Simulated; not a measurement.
# Simulated emission lines of 1T-TaSe₂ monolayer

1T-TaSe₂ monolayer, a = 3.437 Å in the plane. Computed with LDA (a plane-wave cutoff of 420 eV and 12 × 12 × 1 k-points). Each emission line was made from the density of states around the emitting atom, broadened by 0.2 eV (Gaussian, full width), by the core hole's lifetime and by 0.03 eV more for each eV of depth, for the lifetime of the hole that is left in the band, without transition matrix elements; energies count from the Fermi level, not from the core level.

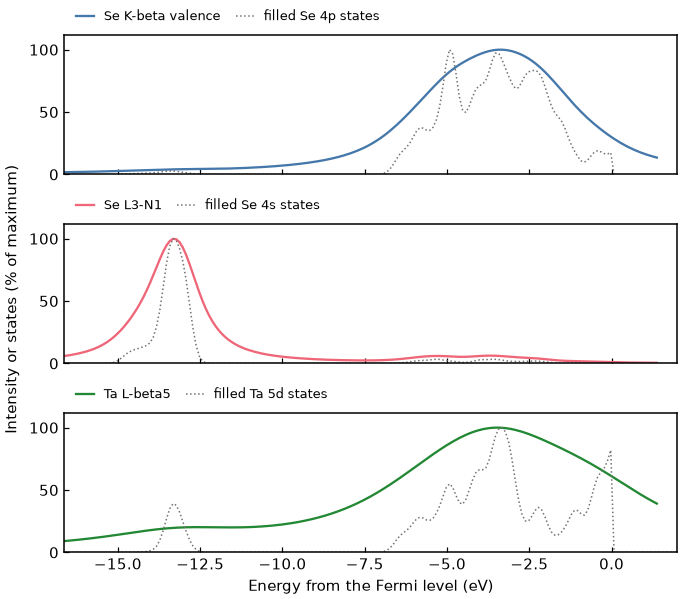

Maxima of at least 15 % of a line's height: Se K-beta valence at −3.4 eV; Se L3-N1 at −13.3 eV; Ta L-beta5 at −3.5 eV. Each line shows only some of the states around its own atom: Se K-beta valence the p states of Se; Se L3-N1 the s states of Se; Ta L-beta5 the d states of Ta.

The run has no spin–orbit coupling, which matters for Ta. The real material distorts into a charge-density wave below some temperature, which this small cell can't hold.

Run time: 35 s on 2 threads of Arm Neoverse N1, shared host (SCF, states at listed k-points, fields at the nuclei and DOS, LDA, spin-polarised, TaSe2, 3 atoms, k-mesh 12×12×1, cutoff 420 eV).
